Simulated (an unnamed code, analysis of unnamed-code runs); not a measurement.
# monolayer MgBr2 with F_Br-Bi_Mg, part 3 of 3

Question: what does F_Br-Bi_Mg cost in monolayer MgBr2, which spin state does it take, and where do its states lie against the vacuum level? Model: a cell of 27 host atoms with 1 Br and 1 Mg taken out and 1 F and 1 Bi put in, with vacuum above and below.

unnamed code; plane-wave PAW DFT, PBE; supercells relaxed in a periodic cell with vacuum, the primitive cell and the final single points with the Coulomb interaction cut along the normal.

So far, integral of the absolute spin density (μB): step 5 (relaxing the neutral defect) 1.07.

### Step 6. Energies and states on the vacuum scale

Level of this step: plane-wave PAW DFT, PBE, Coulomb cut-off along the normal; single point of a defect in a monolayer on the structure relaxed with PBE (unnamed code).

Single points with the cut-off give energies without the images along the normal, and levels against the vacuum; the images in the plane remain.

The cell differs from the one that the last finished run ended in (c 17.000 → 33.000 Å).

q0_M1.point.pbe/input.yaml

```yaml
crystal:
  lattice:
    - [11.64129339, 0.0, 0.0]
    - [-5.8206467, 10.08165581, 0.0]
    - [0.0, 0.0, 33.0]
  atoms:
    - { symbol: Mg, position: [0.10800577, 0.22048141, 0.50280276] }
    - { symbol: Br, position: [-0.00664835, -0.00770192, 0.54504779] }
[... 7 atom lines left out ...]
    - { symbol: Mg, position: [0.43695425, 0.23553073, 0.50248297] }
[... 2 atom lines left out ...]
    - { symbol: Mg, position: [0.4369536, 0.53436409, 0.50247629] }
[... 1 atom line left out ...]
    - { symbol: F, position: [0.49059963, 0.41177202, 0.48004419] }
[... 6 atom lines left out ...]
    - { symbol: Bi, position: [0.76899825, 0.5509664, 0.48402378] }
    - { symbol: Br, position: [0.66685842, 0.33175388, 0.54347769] }
[... 2 atom lines left out ...]
    - { symbol: Br, position: [0.66688614, 0.66805421, 0.54346584] }
    - { symbol: Br, position: [0.91030795, 0.80589642, 0.44737563] }
  periodic: [true, true, false]
basis:
  ecutwfc: 420
  xc_grid: 2
hamiltonian:
  xc: pbe
kpoints:
  mp_grid: { grid: [2, 2, 1] }
magnetization:
  spin_polarized: true
  initial_magnetization: 1
  spin_locking: { lock_magnetization: hard }
scf:
  occupations: { method: fixed }
  max_iter: 60
output:
  forces: true
  eigenvalues: true
  eigenstates: { localisation: true }
  populations: true
  dos: { e_range: [-4, 4], de: 0.05, method: smearing }
checkpoint:
  write: "../q0_M1.point.pbe.run"
  compress: false
  write_wavefunctions: false
  write_every: 100000
```

Command:

```console
$ dft run input.yaml --threads 4 --pin off --max-ram 15073MiB --backend cpu --events-out ev --progress --plain --runs-dir out
```

Numbers of over 12 decimals in the logs are rounded to 6 here.

The program printed:

```text
[...]
Warning: at least one further symmetry operation maps every atom of the structure, as the run holds it, onto an atom to within 3.77e-5 (fractional), and is not used: no operation is sought that the atoms, as the run holds them, miss by more than 2.00e-5, [...]
[...]
Crystal: 27 atoms, lattice volume = 3872.996 Å³
Basis set: ecut = 420 eV, 75849 PW (Γ), exchange–correlation on 160×160×450 points (8 copies of the dense FFT grid, shifted against one another)
Bands: 138, of which v1, the nominal top of the filled ones, is band 111 counted from 1 (110 counted from 0)
Symmetry: 1 space group operations
[...]
k-points: 4
[...]
Starting moments: Σ|m| = 1 μB on 27 of 27 sites
[...]
SCF iter   1: F=—  HF=-75949.039154 eV  |F-HF|=—  |Δ(HF+E_count)|=         —  Δρ=7.15e-3 (↑6.84e-3 ↓7.15e-3)  dr2=1.09e1  dr2_m=9.58e-2  M=1.000 μB ∫|m|=1.026 μB  β_m=0.30  ethr=3.10e-3  ⟨swp⟩=6.2  Hψ=4172  notcnv=0  defer=196
[...]
SCF iter  12: F=-75946.087997 eV  HF=-75946.087997 eV  |F-HF|=1.46e-10  |Δ(HF+E_count)|=   2.97e-9  Δρ=1.03e-7 (↑1.03e-7 ↓6.55e-8)  dr2=3.33e-10  dr2_m=1.75e-10  M=1.000 μB ∫|m|=1.071 μB  ethr=2.46e-12  ⟨swp⟩=3.8  Hψ=2651  notcnv=0
SCF 1 converged in 12 iterations: F = -75946.087997 eV  dr2 = 3.33e-10
[...]
SCF converged after 12 iterations
[...]
Magnetization: 1.0000 μB (111.0000 up, 110.0000 down)
Absolute magnetization: 1.0749 μB (∫|ρ↑−ρ↓|, with the PAW one-centre terms)
[...]
Per-site moments (μB) at R_I (Å): [(6.441071007199361e-6, 1.099737), (0.000408792, 1.108242), (0.000913183, 1.091138), [... 24 left out ...]
Free energy (F): -75946.087997 eV
[...]
Internal energy: -75946.087997 eV  (E = F + TS)
E sigma→0 (E₀):  -75946.087997 eV
Fermi energy:    -4.826554 (↑ -4.826554, ↓ -7.235239) eV
[...]
--- Forces (eV/Å), atoms counted from 1 ---
  atom   1  Mg    -0.00095875    -0.00110107     0.01514173
  atom   2  Br     0.00110548     0.00201612    -0.00496917
  [... 7 atoms left out ...]
  atom  10  Mg    -0.00014184     0.00721599     0.01238649
  [... 1 atom left out ...]
  atom  12  Br    -0.00394758    -0.00664370    -0.00469981
  atom  13  Mg     0.00625616    -0.00356847     0.01261117
  [... 1 atom left out ...]
  atom  15  F     -0.00262779    -0.00197121    -0.00610780
  [... 2 atoms left out ...]
  atom  18  Br    -0.00775365    -0.00039285    -0.00461606
  [... 3 atoms left out ...]
  atom  22  Bi    -0.01276400    -0.00798706     0.02599494
  atom  23  Br    -0.00233977     0.00340692    -0.00525963
  atom  24  Br     0.01349200     0.00181293    -0.01372958
  [... 1 atom left out ...]
  atom  26  Br     0.00065625    -0.00391944    -0.00451467
  atom  27  Br     0.00837473     0.01096743    -0.01430062
  max |Σ_I F_I| component: 1.10e-5 eV/Å
--- Band table (eV; the first three rows and the last of 8) ---
[...]
[... further k-points left out ...]
  ° read free of the cell's end (the report's vacuum.weakly_bound_levels)
--- Löwdin populations: 27 sites ---
  site symbol       q [e]    m [muB]
     0     Mg      8.5921     0.0000
     1     Br      7.6107     0.0003
  [... 7 atoms left out ...]
     9     Mg      8.5335     0.0008
  [... 1 atom left out ...]
    11     Br      7.6257     0.0012
    12     Mg      8.5335     0.0008
  [... 1 atom left out ...]
    14      F      7.7626     0.0223
  [... 2 atoms left out ...]
    17     Br      7.6257     0.0012
  [... 3 atoms left out ...]
    21     Bi     14.4141     0.8261
    22     Br      7.4558     0.0097
    23     Br      7.4149     0.0036
  [... 1 atom left out ...]
    25     Br      7.4557     0.0097
    26     Br      7.4149     0.0036
  spilling = 0.006984 (of n_electrons = 221.000000)
```

Elapsed: 2.8 min, on 4 threads of Arm Neoverse V1, shared host; peak memory 11 GiB; 11 min of CPU time.

With the cut-off the largest force on the relaxed structure is 0.030 eV/Å, so the structure stays at rest.

From eigenstates.tsv, first k-point; energies on the run's zero. The participation number counts the atoms that a state is spread over, of 27; bands count from 0.

| spin | band | energy (eV) | occupation | participation | largest share on | share |
| --- | --- | --- | --- | --- | --- | --- |
| down | 104 | -7.582 | 1.00 | 13.3 | Br14 | 0.11 |
| down | 105 | -7.575 | 1.00 | 9.7 | Br14 | 0.24 |
| down | 106 | -7.552 | 1.00 | 8.9 | Br12 | 0.20 |
| down | 107 | -7.526 | 1.00 | 15.5 | Br21 | 0.10 |
| down | 108 | -7.377 | 1.00 | 11.2 | Br14 | 0.18 |
| down | 109 | -7.235 | 1.00 | 5.7 | Br8 | 0.37 |
| down | 110 | -4.085 | 0.00 | 2.5 | Bi22 | 0.61 |
| down | 111 | -3.123 | 0.00 | 3.5 | Bi22 | 0.50 |
| down | 112 | -3.112 | 0.00 | 3.4 | Bi22 | 0.50 |
| down | 113 | -2.527 | 0.00 | 25.4 | Mg16 | 0.06 |
| down | 114 | -1.602 | 0.00 | 13.1 | Mg19 | 0.16 |
| up | 105 | -7.582 | 1.00 | 9.4 | Br14 | 0.25 |
| up | 106 | -7.556 | 1.00 | 8.7 | Br18 | 0.21 |
| up | 107 | -7.548 | 1.00 | 15.5 | Br21 | 0.11 |
| up | 108 | -7.382 | 1.00 | 10.9 | Br14 | 0.19 |
| up | 109 | -7.283 | 1.00 | 7.6 | Br8 | 0.29 |
| up | 110 | -4.918 | 1.00 | 2.6 | Bi22 | 0.60 |
| up | 111 | -3.371 | 0.00 | 3.4 | Bi22 | 0.50 |
| up | 112 | -3.347 | 0.00 | 3.5 | Bi22 | 0.50 |
| up | 113 | -2.536 | 0.00 | 25.4 | Mg16 | 0.06 |
| up | 114 | -1.604 | 0.00 | 13.2 | Mg19 | 0.16 |
| up | 115 | -1.557 | 0.00 | 9.8 | Mg16 | 0.22 |

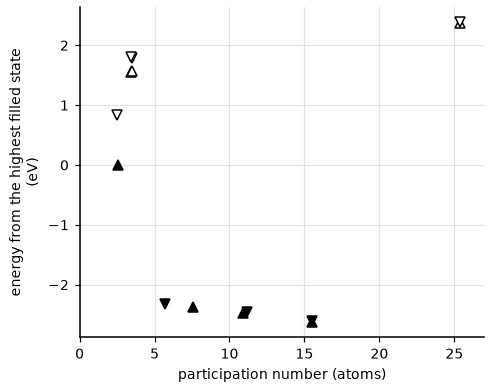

States next to the filling edge at the first k-point: energy against spread. Filled marks are occupied, open marks empty; triangles up and down are the spins.

Under PBE at the first k-point of a 2×2×1 Γ-centred mesh, the highest filled state is spin up, spread over 3 of 27 atoms, and the lowest empty one, 0.83 eV above it, is spin down, spread over 3 of 27 atoms.

Valence electrons by atom (Löwdin), nearest atoms first, with the excess over far atoms of the same element, which can also hold differences between inequivalent host sites (the log counts sites from 0):

| atom | distance from the centre (Å) | electrons | excess |
| --- | --- | --- | --- |
| Bi22 | 1.06 | 14.414 | - |
| F15 | 1.78 | 7.763 | - |
| Br26 | 2.96 | 7.456 | -0.154 |
| Br23 | 2.96 | 7.456 | -0.154 |
| Mg13 | 3.02 | 8.534 | -0.057 |
| Mg10 | 3.02 | 8.534 | -0.057 |
| Br27 | 3.40 | 7.415 | -0.195 |
| Br24 | 3.40 | 7.415 | -0.195 |

The largest moments in the atoms' spheres: Bi22 0.32, Br8 0.07, F15 0.02, Br26 0.01, Br23 0.01, Br24 0.01 μB.

Formation energy from total energies, with Br (solid Br2 (Cmce)), F (F2 molecule), Mg (hcp) and Bi (A7 rhombohedral) as references:

| total moment (μB) | formation energy (eV) |
| --- | --- |
| 1 | 1.25 |

At the limits that the elements set: -3.27 eV (Br-rich) and -1.01 eV (Mg-rich); other compounds of these elements are not counted.

Levels in the gap that spread over about a quarter of the atoms at most (wider ones, and those within about 0.1 eV of an edge, are left out):

| spin | occupation | above the perfect sheet's valence top (eV) | atoms it spreads over |
| --- | --- | --- | --- |
| down | 1.00 | 0.18 | 5.7 |
| down | 0.00 | 3.33 | 2.5 |
| down | 0.00 | 4.29 | 3.5 |
| down | 0.00 | 4.30 | 3.4 |
| up | 1.00 | 0.13 | 7.6 |
| up | 1.00 | 2.50 | 2.6 |
| up | 0.00 | 4.04 | 3.4 |
| up | 0.00 | 4.07 | 3.5 |

### Step 7. What came out

```
valence top of the perfect sheet below vacuum                               : 7.42 eV
gap of the perfect sheet (PBE)                                              : 4.77 eV
largest displacement, common shift taken out                                : 1.07 Å
atoms nearest to the centre                                                 : Bi 1.06, F 1.78, Br 2.96, Br 2.96, Mg 3.02, Mg 3.02 Å
formation energy, elements as references (PBE)                              : 1.25 eV
moment of the lowest state among those obtained                             : 1 μB
levels over 0.1 eV inside the gap, on about a quarter of the atoms or fewer : 8
```

What this shows: Under PBE the neutral defect costs 1.25 eV against the perfect sheet and the elements' reference phases, with the moment held at 1 μB, the only one obtained. 8 localised Kohn–Sham levels lie inside the gap, counting those on about a quarter of the atoms or fewer and clear of the band edges; the highest filled one is 2.50 eV above the valence top; the lowest empty one is 1.44 eV below the conduction bottom. Keep in mind: the images lie 11.6 Å apart in the plane; semilocal functionals make the gap too small and spread bound carriers; Kohn–Sham levels are not transition levels, and excitons, strong in sheets, are left out; spin–orbit coupling, which matters for the heavy atoms here, is left out; the binding of the gas molecule that sets a chemical potential is uncorrected; a free-standing sheet, no substrate.

[Logs are printed without paths, hosts, clocks, repeated set-up lines and the standing remarks that a program may print on its own settings, such as how far it seeks lower states.]

[Hosts, paths, dates, database ids (printed as entryN), source tags and the programs' standing remarks are cut or masked in the printed files.]

[Maps of the electrostatic potential energy from the unnamed code leave out the sawtooth potential of an applied field or a dipole correction, so their vacuum need not be flat.]
